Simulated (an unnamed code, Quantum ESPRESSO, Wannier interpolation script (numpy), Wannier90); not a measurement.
# Spin Hall response of PtAu, part 2 of 3

Aim: the intrinsic spin Hall conductivity of PtAu and its change with filling.

Quantum ESPRESSO and Wannier90; PBE, plane waves, spinors with spin–orbit coupling; Wannier interpolation.

So far. Step 2 (SCF on spinors): The run, held to time reversal, converged; its Fermi energy lies at 21.04 eV on this program's zero.

**7. Check of the interpolation**

Level of this step: PBE plane-wave DFT on spinors with spin-orbit coupling, PseudoDojo norm-conserving fully relativistic potentials; Wannier interpolation (Wannier90).

Before any sum the model is held against the path.

Contents of w.win:

```
(the same file with)
geninterp = true
```

Command:

```sh
OMP_NUM_THREADS=1 postw90.x w > geninterp.out
```

What it wrote:

```text
[excerpt: banners, tables of k-points and intermediate centres left out]
                                    SYSTEM
                                    ------
                              Lattice Vectors (Ang)
                    a_1     2.799136   0.000000   0.000000
                    a_2    -1.399568   2.424123   0.000000
                    a_3     0.000000   0.000000   4.837343
                   Unit Cell Volume:      32.82354  (Ang^3)
                        Reciprocal-Space Vectors (Ang^-1)
                    b_1     2.244688   1.295971  -0.000000
                    b_2     0.000000   2.591942   0.000000
                    b_3     0.000000  -0.000000   1.298892
 *----------------------------------------------------------------------------*
 |   Site       Fractional Coordinate          Cartesian Coordinate (Ang)     |
 +----------------------------------------------------------------------------+
 | pt   1   0.66667   0.33333   0.00000   |    1.39957   0.80804   0.00000    |
 | au   1   0.00000   0.00000   0.50000   |    0.00000   0.00000   2.41867    |
 *----------------------------------------------------------------------------*
 *-------------------------------- POSTW90 -----------------------------------*
 |  Number of Wannier Functions               :                36             |
 |  Number of electrons per state             :                 1             |
 |  Scissor shift applied to conduction bands :             0.000             |
 |  Number of valence bands                   :       not defined             |
 |  Fermi energy (eV)                         :             0.000             |
 |  Output verbosity (1=low, 5=high)          :                 1             |
 |  Timing Level (1=low, 5=high)              :                 1             |
[... cut ...]
 *----------------------------------------------------------------------------*
 *----------------------------------------------------------------------------*
 *------------------------Generic Band Interpolation--------------------------*
 |  Compute Properties at given k-points      :                 T             |
 |  Calculate band gradients                  :                 F             |
 |  Write data into a single file             :                 T             |
 *----------------------------------------------------------------------------*
 *---------------------------------- K-MESH ----------------------------------*
 +----------------------------------------------------------------------------+
 |                    Distance to Nearest-Neighbour Shells                    |
 |                    ------------------------------------                    |
 |          Shell             Distance (Ang^-1)          Multiplicity         |
 |          -----             -----------------          ------------         |
 +----------------------------------------------------------------------------+
 | The b-vectors are chosen automatically                                     |
 | The following shells are used:                       1,  2                 |
 +----------------------------------------------------------------------------+
 |                        Shell   # Nearest-Neighbours                        |
 |                        -----   --------------------                        |
 |                          1               6                                 |
 |                          2               2                                 |
 +----------------------------------------------------------------------------+
 | Completeness relation is fully satisfied [Eq. (B1), PRB 56, 12847 (1997)]  |
 +----------------------------------------------------------------------------+
 |                  b_k Vectors (Ang^-1) and Weights (Ang^2)                  |
 |                  ----------------------------------------                  |
 |            No.         b_k(x)      b_k(y)      b_k(z)        w_b           |
 |            ---        --------------------------------     --------        |
 +----------------------------------------------------------------------------+
 |                           b_k Directions (Ang^-1)                          |
 |                           -----------------------                          |
 |            No.           x           y           z                         |
 |            ---        --------------------------------                     |
 +----------------------------------------------------------------------------+
 Reading restart information from file w.chk :
 written on   at 20:26:48 ... done
 *---------------------------------------------------------------------------*
 |                      Generic Band Interpolation routines                  |
 *---------------------------------------------------------------------------*
 |                                All done.                                  |
 *---------------------------------------------------------------------------*
 *===========================================================================*
 *===========================================================================*
 All done: postw90 exiting
```

Wannier model against the run's bands. The electronic bands at the labelled points (eV, zero at the Fermi level; # counts the bands kept):

```tsv
point	#19	#20	#21	#22	#23	#24	#25	#26
Γ	-0.78	-0.78	-0.78	-0.78	0.00	0.00	4.04	4.04
M	0.68	0.68	1.63	1.63	3.32	3.32	6.60	6.60
K	-0.88	-0.64	3.58	3.65	4.20	4.28	6.04	6.29
Γ	-0.78	-0.78	-0.78	-0.78	0.00	0.00	4.04	4.04
A	-1.66	-1.66	-0.72	-0.72	-0.18	-0.18	12.55	12.55
L	0.66	0.66	1.08	1.08	1.58	1.58	5.43	5.43
```

The same for DFT:

```tsv
point	#19	#20	#21	#22	#23	#24	#25	#26
Γ	-0.78	-0.78	-0.78	-0.78	0.00	0.00	4.02	4.02
M	0.68	0.68	1.63	1.63	3.26	3.26	6.40	6.40
K	-0.88	-0.64	3.55	3.61	4.11	4.21	5.09	5.33
Γ	-0.78	-0.78	-0.78	-0.78	0.00	0.00	4.02	4.02
A	-1.66	-1.66	-0.72	-0.72	-0.18	-0.18	11.04	11.04
L	0.66	0.66	1.10	1.10	1.59	1.59	5.22	5.22
```

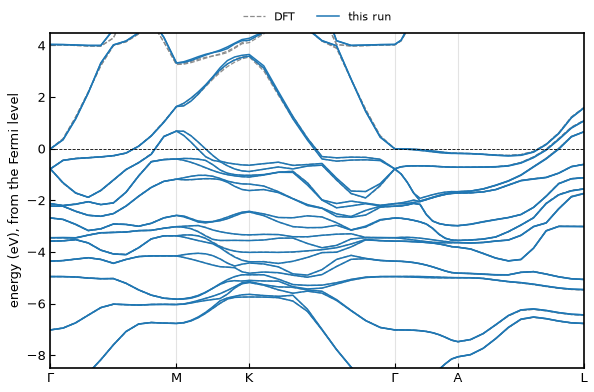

Electronic bands along the path; dashed: DFT.

Numbers from this step:

* miss along the path near the Fermi energy, r.m.s.: 0.0123 eV
* miss along the path near the Fermi energy, largest: 0.073 eV

**8. Interpolation on dense meshes**

The spin Berry curvature peaks sharply where spin–orbit coupling splits states near the Fermi energy, so the sum is repeated on finer meshes, and a temperature smooths the occupation step.

A script takes Wannier90's subspace and gauge as they are, with no iterations of its own, and reads the exact spin matrices. Pairs of states closer than 0.02 eV are damped in the spin and orbital sums (the key broadening serves the optics alone). Meshes are rounded to multiples of the Wannier mesh, and the results are averaged over the point group, which imposes its zeros and equalities. The key l_leaves_out drops the listed p shells from the orbital operator. 

Contents of berry.in:

```
seed = w
model = wannier90
reduce_mesh = true
fermi_energy = 21.04216
temperature = 300
threads = 2
electrons = 21
meshes = 30 30 15  60 60 30  84 84 42
outer_window = 11.4 61.47
frozen_window = 11.4 24.04
l_leaves_out = 2 5  # p shells of the metals
broadening = 0.1
plane = -0.5 -0.0 -0.5  1 0 0  0 0 1
plane_points = 61
node_window = 0.2
node_mesh = 14
```

Command:

```sh
python berry.py berry.in
```

What it wrote:

```text
Wannier interpolation of Berry-phase quantities

 bands 74, functions 36, k-points 108 (6 6 3), neighbours 8
 states in the outer window: 68 to 72; frozen: 20 to 24
 subspace: Omega_I = 27.9961 A^2 [...]; least singular value of the projections 1.35e-01; [...]; share on the trial orbitals 0.9948
 total spread 35.7601 A^2
   n      centre (A)                     spread (A^2)
   1    1.2619    1.3086   -0.2309     1.0468
   2    1.2616    1.3086   -0.2317     1.0471
   3    1.3501    1.2057    0.5427     1.0736
   4    1.3491    1.2058    0.5428     1.0737
   5    2.0631    1.0188   -0.1981     1.1290
   6    2.0628    1.0188   -0.1995     1.1287
[...]
sums are averaged over 24 operations of the point group (12 with time reversal)
 Fermi level of the model for 21 electrons at 300 K: 21.2467 eV (+205 meV from the typed one)
 model ready after 9 s

 anomalous Hall conductivity at the Fermi level (S/cm)
   mesh            T = 0: yz          zx          xy    |  T: yz          zx          xy       seconds   points summed
   30   30   15          0.0         0.0         0.0  |         0.0         0.0         0.0      16.8     13500
   60   60   30          0.0         0.0         0.0  |         0.0         0.0         0.0      11.3      9072
   84   84   42          0.0         0.0         0.0  |         0.0         0.0         0.0      25.3     20736
 mesh 30 30 15: spin Hall z:xy x:yz y:zx     637.4    1693.8    1843.3; orbital    1178.9      96.6     955.6; Nernst   0.000   0.000   0.000
 mesh 60 60 30: spin Hall z:xy x:yz y:zx     663.1    1739.4    1864.6; orbital    1201.0     119.0     955.2; Nernst   0.000   0.000   0.000
 mesh 84 84 42: spin Hall z:xy x:yz y:zx     661.2    1705.9    1859.8; orbital    1208.2     123.8     964.0; Nernst   0.000   0.000   0.000
 largest part removed by the averaging on the shifted mesh 30 30 15 (noise of model and mesh): ahc 58, shc 113, ohc 73

 at the Fermi level, T = 300 K: states below 21.000, density of states 1.036 /eV a cell
[...]
plasma energies xx yy zz (eV):    6.405    6.405    5.350
[...]
spin Hall conductivity ((hbar/e) S/cm); rows current, columns field
   x         0.0        0.0        0.0
             0.0        0.0     1705.9
             0.0    -1859.8        0.0
   y         0.0        0.0    -1705.9
             0.0        0.0        0.0
          1859.8        0.0        0.0
   z         0.0      661.2        0.0
          -661.2        0.0        0.0
             0.0        0.0        0.0
 orbital (atom-centred) Hall conductivity ((hbar/e) S/cm); rows current, columns field
   x         0.0        0.0        0.0
             0.0        0.0      123.8
             0.0     -964.0        0.0
   y         0.0        0.0     -123.8
             0.0        0.0        0.0
           964.0        0.0        0.0
   z         0.0     1208.2        0.0
         -1208.2        0.0        0.0
             0.0        0.0        0.0
[...]
curvature map on 61 x 61 points: largest |Omega| x y z (A^2)     4178.5      974.9       95.7

 touching points of neighbouring bands within 0.2 eV: 7 found (3 s; the search isn't exhaustive)
    k (fractional)              lower band  E-EF (eV)  Chern number
  -0.0001   0.3507  -0.0010       21      -0.101 line or unresolved
   0.4434  -0.4434   0.0323       19       0.196 line or unresolved
  -0.0093   0.3811  -0.4732       22       0.135       +1
   0.0073  -0.3799  -0.4727       22       0.135       -1
   0.3810  -0.3738  -0.4735       22       0.137       +1
   0.3809  -0.0069  -0.4720       22       0.139       +1
  -0.3807   0.0075  -0.4734       22       0.133       -1

 done after 72 s
```

It took 72 s on 2 threads; peak memory 0.49 GiB.

Counting electrons on the dense mesh moves the Fermi energy by +205 meV from the typed one; the mesh and smearing of the self-consistent run and the miss of the model all enter. All sums of the script use the moved value.

The model follows the run's bands within 1.5 eV of the Fermi energy to 12 meV r.m.s. and 73 meV at worst, inside the 50 and 400 meV that were set as limits.

On the meshes from coarse to fine the spin Hall component z:xy at 300 K reads 637, 663 and 661 (hbar/e) S/cm. The last step changes it by under 1 %, so at the Fermi energy the sum has settled for this model.

T = 300 K, mesh [84, 84, 42]. The spin Hall conductivity by shift of the Fermi energy, zero at the neutral filling; values in (hbar/e) S/cm:

```tsv
shift of the Fermi energy (eV)	z:xy	x:yz	y:zx
-1.4	875	124	2107
-1.2	842	-18.0	1418
-1.0	780	898	1305
-0.8	337	1778	1556
-0.6	400	1656	1592
-0.4	1054	1588	1713
-0.2	763	1727	1873
0.0	661	1706	1860
0.2	747	1508	1708
0.4	909	1401	1483
0.6	733	1342	1519
0.8	516	1134	1187
1.0	302	1048	1046
1.2	229	1014	941
1.4	217	999	811
```

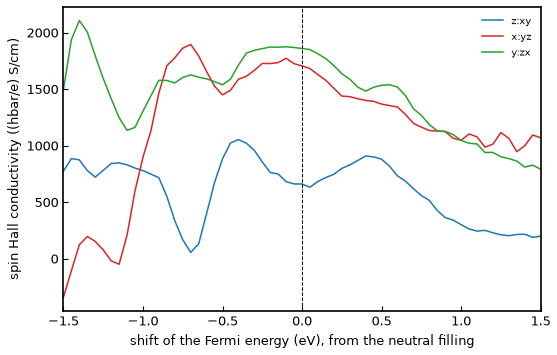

Spin Hall conductivity against shift of the Fermi energy.

The orbital current is built from atom-centred L of d and f shells and p of p-block atoms; its size, and at times its sign, hang on that choice and on the model.

T = 300 K, mesh [84, 84, 42]. Table of orbital Hall conductivity by shift of the Fermi energy, zero at the neutral filling; values in (hbar/e) S/cm:

```tsv
shift of the Fermi energy (eV)	z:xy	x:yz	y:zx
-1.4	3032	3176	3043
-1.2	2452	2245	2580
-1.0	2063	629	2205
-0.8	1725	667	2136
-0.6	1897	104	1348
-0.4	1387	-407	1064
-0.2	1311	168	1024
0.0	1208	124	964
0.2	1067	72.8	877
0.4	786	96.1	776
0.6	529	149	660
0.8	381	174	519
1.0	397	228	522
1.2	439	282	546
1.4	485	335	574
```

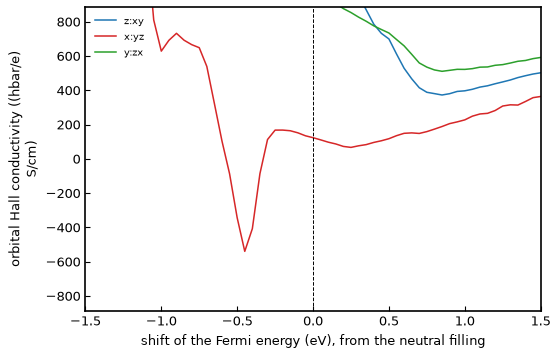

Orbital Hall conductivity, plotted against shift of the Fermi energy.

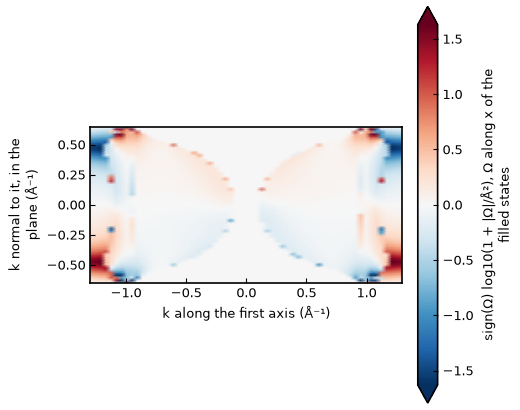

Sign(Ω) log10(1 + |Ω|/Å²), Ω along x of the filled states over k along [1.0, 0.0, 0.0] and k along [0.0, 0.0, 1.0].

Touching points found near the Fermi energy:

```tsv
k1	k2	k3	lower band of the model	E - EF (eV)	Chern number (0: line or unresolved)
-1.00e-4	0.3507	-0.001	21	-0.101	0
0.4434	-0.4434	0.0323	19	0.196	0
-0.0093	0.3811	-0.4732	22	0.135	1
0.0073	-0.3799	-0.4727	22	0.135	-1
0.381	-0.3738	-0.4735	22	0.137	1
0.3809	-0.0069	-0.472	22	0.139	1
-0.3807	0.0075	-0.4734	22	0.133	-1
```

(Continued in part 3 of 3.)

[Logs and program files are shortened in this print: banners, set-up blocks, solver, clock and traceback lines can be left out without a mark of their own.]

[Logs are printed without paths, hosts, clocks, repeated set-up lines and the standing remarks that a program may print on its own settings, such as how far it seeks lower states.]

[Hosts, paths, dates, database ids (printed as entryN), source tags and the programs' standing remarks are cut or masked in the printed files.]

[Where a cell is said to come from a database of computed structures, the database is the Materials Project.]

[Lattice constants of own cells that a recipe calls measured were typed without a cited source.]

[This study's Quantum ESPRESSO runs used version 7.5.]
